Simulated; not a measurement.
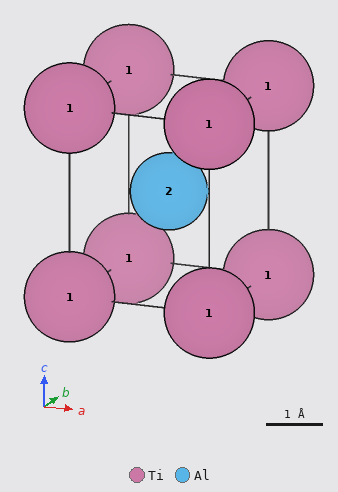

Fig. 1: The structure (spheres-only view of the cell of the calculation, seen slightly off an axis; atoms are numbered from 1 in the order of the input).

Single-point calculation, with input and output: TiAl

TiAl (2 atoms in the cell), computed with DFT PBEsol, scalar-relativistic, plane waves, PAW, PAW set soft_1, no spin polarisation.

The structure derives from an entry of the Crystallography Open Database. Figures and captions count atoms from 1; the log counts them from 0 in places.

**What the program printed**
```
Warning: [file] the record states the generating functional pbe (its physics header spells it `PBE`), which answers neither for hamiltonian.xc's functional nor for the pbesol family's — results may be inconsistent (PPs are generated against a specific XC)
Warning: [file] the record states the generating functional pbe (its physics header spells it `PBE`), which answers neither for hamiltonian.xc's functional nor for the pbesol family's — results may be inconsistent (PPs are generated against a specific XC)
Engine: dft, aarch64-unknown-linux-gnu
Pseudopotentials: kind: paw
Pseudopotential: Ti, paw, valence charge 12, recommended cutoff 420 eV (normal), [file]
Pseudopotential: Al, paw, valence charge 3, recommended cutoff 420 eV (normal), [file]
Functional definition: PBEsol
  exchange = pbesol_x
  correlation = pbesol_c
Crystal: 2 atoms, lattice volume = 26.840 Å³
Basis set: ecut = 520 eV, 725 PW (Γ), exchange–correlation on 48×48×54 points (8 copies of the dense FFT grid, shifted against one another)
Bands: 12, of which v1, the nominal top of the filled ones, is band 8 counted from 1 (7 counted from 0)
Symmetry: 16 space group operations
Space group: P4/mmm (ITA 123), of the structure as read, at distance tolerance 3.0e-5 Å
k-points: 315 of 3072
Non-local potential: Ti, projectors of the file, l = 0: 3, l = 1: 2, l = 2: 3, l = 3: 1
Non-local potential: Al, projectors of the file, l = 0: 2, l = 1: 2, l = 2: 1
PAW form: soft (Blöchl's): semilocal exchange-correlation on the pseudo side does not see the compensation charge
PAW frozen core: Ti, regenerated for the run's functional, and the local potential with it (the file was generated under x = pbe(κ = 0.804, μ = 0.2195149727645171), c = pbe(β = 0.06672455060314922))
PAW frozen core: Al, regenerated for the run's functional, and the local potential with it (the file was generated under x = pbe(κ = 0.804, μ = 0.2195149727645171), c = pbe(β = 0.06672455060314922))
PAW one-centre angular grid: Ti, 590 points (default); XC on 64 Gauss nodes
PAW one-centre angular grid: Al, 110 points (default); XC on 64 Gauss nodes
Initial density: superposition of atomic densities (chi_scale 0.1, normalization cell, long waves kept (reshape's long-wave potential 0.00 eV rms))
Initial wavefunctions: pseudopotential atomic-orbital guess
Functional: x = pbesol(κ = 0.804, μ = 0.12345679012345678), c = pbesol(β = 0.046)
SCF iter   1: F=—  HF=-2999.163413 eV  |F-HF|=—  |Δ(HF+E_count)|=         —  Δρ=4.72e-2  dr2=5.40e-1  ethr=3.10e-3  ⟨swp⟩=5.0  Hψ=18801  notcnv=0
preconditioner: auto → none  [metal: Δε(μ)=0.015 eV  Ē_g=6.408 eV  σ=0.150 eV  W_gap=0.05  n_scr=6 (ndim 8)  ℏωp=19.0 eV  f_vac=0.000  D(μ)=1.42/eV (n_scr^D=14)  sad-step TF]
SCF iter   2: F=—  HF=-2998.990469 eV  |F-HF|=—  |Δ(HF+E_count)|=   1.73e-1  Δρ=2.62e-2  dr2=1.84e-1  ethr=3.10e-3  ⟨swp⟩=2.0  Hψ=7569  notcnv=0  defer=53
SCF iter   3: F=—  HF=-2998.897795 eV  |F-HF|=—  |Δ(HF+E_count)|=   9.27e-2  Δρ=2.90e-3  dr2=2.50e-3  ethr=1.22e-3  ⟨swp⟩=2.3  Hψ=6439  notcnv=0  defer=55
SCF iter   4: F=—  HF=-2998.897222 eV  |F-HF|=—  |Δ(HF+E_count)|=   5.73e-4  Δρ=7.94e-4  dr2=2.26e-4  ethr=1.67e-5  ⟨swp⟩=2.1  Hψ=6117  notcnv=0  defer=55
SCF iter   5: F=—  HF=-2998.897159 eV  |F-HF|=—  |Δ(HF+E_count)|=   6.34e-5  Δρ=2.28e-4  dr2=2.05e-5  ethr=1.50e-6  ⟨swp⟩=2.0  Hψ=4679  notcnv=0  defer=55
SCF iter   6: F=—  HF=-2998.897141 eV  |F-HF|=—  |Δ(HF+E_count)|=   1.77e-5  Δρ=5.47e-5  dr2=9.43e-7  ethr=1.37e-7  ⟨swp⟩=2.5  Hψ=4859  notcnv=0  defer=56
SCF iter   7: F=-2998.897141 eV  HF=-2998.897141 eV  |F-HF|=7.79e-9  |Δ(HF+E_count)|=   2.76e-7  Δρ=6.42e-6  dr2=1.32e-8  ethr=6.67e-10  ⟨swp⟩=8.6  Hψ=22849  notcnv=0
SCF 1 converged in 7 iterations: F = -2998.897141 eV  dr2 = 1.32e-8
  greatest PAW one-centre occupation: 0.998 electrons in one spin orbital (limit 2), on the Ti atom at site 0 (counted from 0), in its partial waves of l = 0
SCF converged after 7 iterations
Free energy (F): -2998.897141 eV
Harris-Foulkes:  -2998.897141 eV  (|F-HF|=7.79e-9)
Internal energy: -2998.878307 eV  (E = F + TS)
E sigma→0 (E₀):  -2998.887724 eV
Entropy (-TS):   -0.018834 eV (-9.417 meV/atom)
Fermi energy:    13.545858 eV
--- Per-component energies (eV) ---
  E_band       = -124.417536
  E_kinetic    = 312.715414
  E_local      = -1015.999624  (includes V_loc(G=0)·N_el)
  E_nonlocal   = 74.987099
  E_hartree    = 431.167159
  E_xc         = -156.189812
  E_vxc        = -178.918487  (∫ρ·V_xc dr)
  E_paw        = -1475.926727  (= ΣΔE_a)
  E_vpaw       = -179.535900  (= ΣTr[D̂ρ^β])
  E_aug_tail   = -0.000027  (compensation charges beyond the density's cutoff)
  E_ewald      = -1169.790312
  E_core_change = 0.158524  (= ΣΔE_core)
  E_smearing   = -0.018834  (= −TS)
  E_closure    = -0.000000  (closes the sum)
  Σ components = -2998.897141   (vs F -2998.897141, Δ=0.00e0)
--- Forces (eV/Å), atoms counted from 1 ---
  atom   1  Ti    -0.00000000    -0.00000000     0.00000000
  atom   2  Al     0.00000000     0.00000000     0.00000000
  max |Σ_I F_I| component: 1.97e-31 eV/Å
--- Stress (GPa, compression-positive) ---
       23.505504       0.000000       0.000000
        0.000000      23.505504       0.000000
        0.000000       0.000000      31.059875
  P = ⅓ Tr σ = 26.0236 GPa (260.236 kbar)
--- Band table (eV; the first three rows and the last of 315) ---
  k-point 0: bands = ["-42.4229", "-18.9490", "-18.4764", "-18.4764", "3.7181", "11.4117", "12.2934", "14.8608", "15.9738", "15.9738", "17.1879", "22.0413"]
  k-point 1: bands = ["-42.4226", "-18.9546", "-18.4762", "-18.4762", "3.8102", "11.2413", "12.3188", "14.8384", "15.9113", "15.9113", "17.1913", "22.2028"]
  k-point 2: bands = ["-42.4217", "-18.9699", "-18.4755", "-18.4755", "4.0811", "10.7474", "12.3896", "14.8288", "15.7508", "15.7508", "17.2005", "22.6590"]
  k-point 314: bands = ["-42.2523", "-19.0246", "-19.0246", "-18.8483", "10.2438", "10.4539", "10.4539", "16.0519", "16.4477", "16.4968", "18.1330", "18.1330"]
```

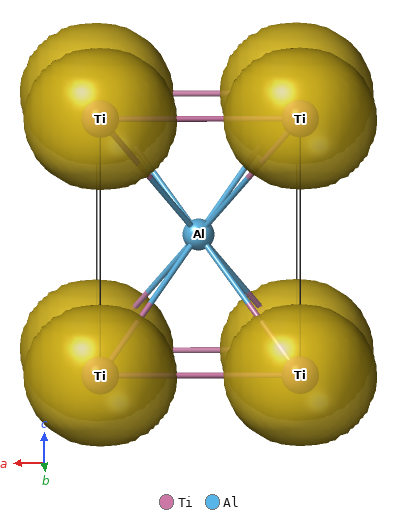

Fig. 2: Isosurface of the valence electron density at 0.4 e/Å³ (yellow), seen at an oblique angle. Sticks mark near contacts. The outline is the cell set on symmetry axes. At this value the density breaks into separate islands; it holds about 65 % of the electrons treated as valence (semicore included). It is pinched off along the Ti–Al (2.63 Å), Al–Al (2.75 Å) and Ti–Ti (2.75 Å) contacts. On the grid the lowest density along these lines, outside the cores, is 0.25 e/Å³ (Ti–Al, 2.63 Å), 0.26 e/Å³ (Al–Al, 2.75 Å) and 0.27 e/Å³ (Ti–Ti, 2.75 Å). In a PAW calculation such maps are meaningful between the atoms, not at the nuclei.

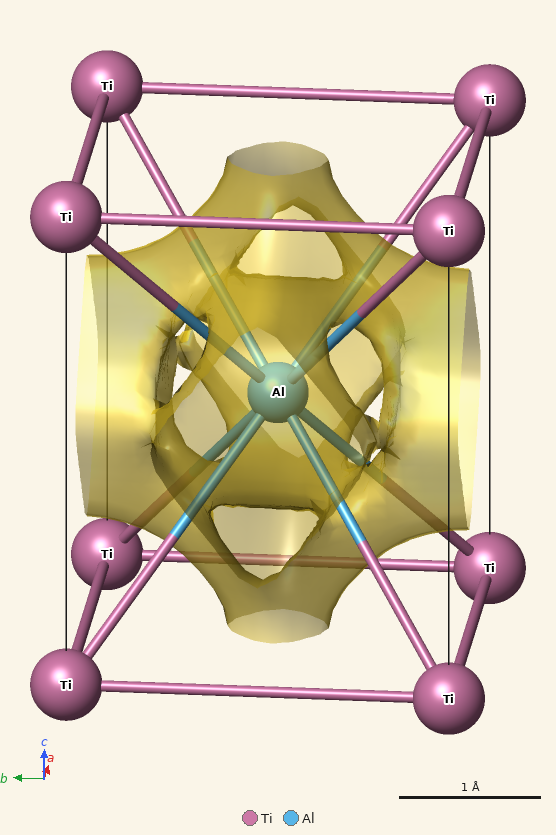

Fig. 3: Isosurface of the electron localisation function at 0.55 (yellow), seen at an oblique angle. Core shells and regions of very low density are left out. Sticks mark near contacts. The outline is the cell set on symmetry axes. Along the contacts the grid gives the following. Ti–Al (2.63 Å): the ELF is about 0.30 at the midpoint; no localised pair between them.

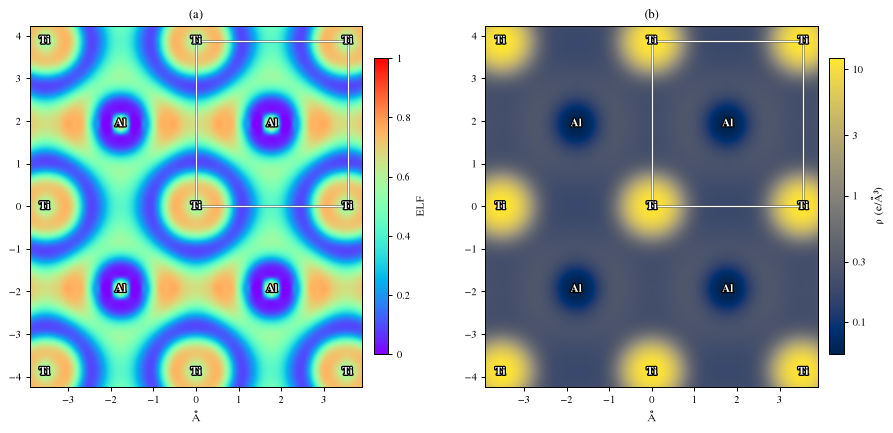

Fig. 4: (a) ELF; (b) valence pseudo-density on the (110) plane of the conventional cell. Atoms in the plane: Ti and Al. Ti–Al (2.63 Å): ρ is about 0.25 e/Å³ halfway; the ELF is about 0.30 at the midpoint; no localised pair between them. Away from the nuclei the density in this plane falls to 0.18 e/Å³ at its lowest. The strong features right at Ti lie inside the PAW spheres (semicore, d or f shells) and say nothing about bonding.

The run was set up as follows.

**Input**
```yaml
crystal:
  lattice:
    - [2.7482, 0.0, 0.0]
    - [0.0, 2.7482, 0.0]
    - [0.0, 0.0, 3.5538]
  atoms:
    - { symbol: Ti, position: [0.0, 0.0, 0.0] }
    - { symbol: Al, position: [0.5, 0.5, 0.5] }
basis:
  ecutwfc: 520.0
kpoints:
  mp_grid: { grid: [16, 16, 12] }
hamiltonian:
  xc: pbesol
  pseudopotentials: { kind: paw, paw: { folder: soft_1 } }
scf:
  occupations: { method: gaussian, width: 0.15 }
output:
  forces: true
  stress: true
  eigenvalues: true
  write_density: true
  write_potential: true
  elf: true
  volumetric_format: npy
```

Command:
```bash
dft run input.yaml --threads 1 --pin off --max-ram 2048MiB --backend cpu --events-out ev --progress --plain --runs-dir out
```

**Results in brief**

| quantity | value |
| --- | --- |
| outcome | converged |
| space group (tolerance 0.01 Å) | P4/mmm (123) |
| electrons treated | 15 |
| free energy | −2998.8971 eV |
| Fermi energy | 13.546 eV |
| gap on the k-point mesh | none (metallic) |
| pressure | 26.02 GPa |
| largest force (length of the vector) | under 0.001 eV/Å |
| hardware | 1 thread of Arm Neoverse N1, 98 GiB of memory available, shared host |
| wall time | 19 s |
| peak memory | 0.39 GiB |

**Remarks**

The program warns: the PAW datasets were made with another functional. The cell is under a pressure of 26 GPa at this level, so it is not at its equilibrium volume.
